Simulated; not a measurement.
# SiO₂ seen along its three axes

Cristobalite (SiO₂) in the tetragonal space group P4₁2₁2, a = 4.946 Å and c = 6.874 Å. Cell and atoms were relaxed with LDA.

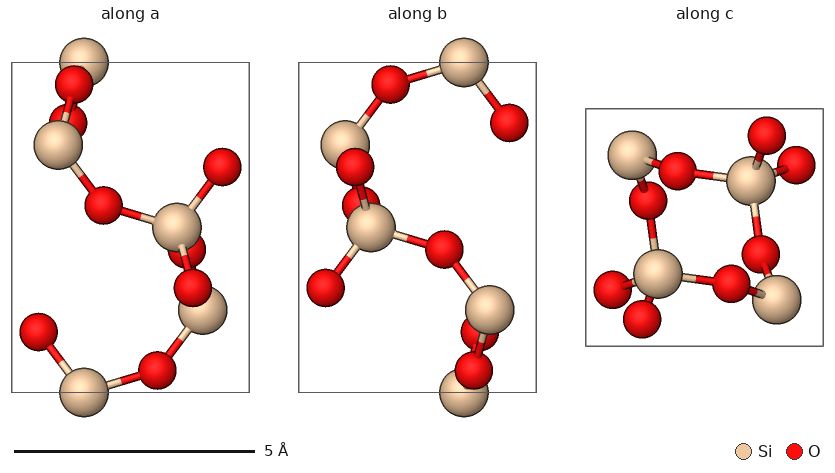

Down c the outline of the cell is a square, 4.95 Å on a side. The other two views show the cell's height c = 6.87 Å.

Run time: 29 s on 8 threads of Arm Neoverse N1, shared host (cell relaxation, LDA, SiO2, 12 atoms, k-mesh 4×4×4, cutoff 420 eV).
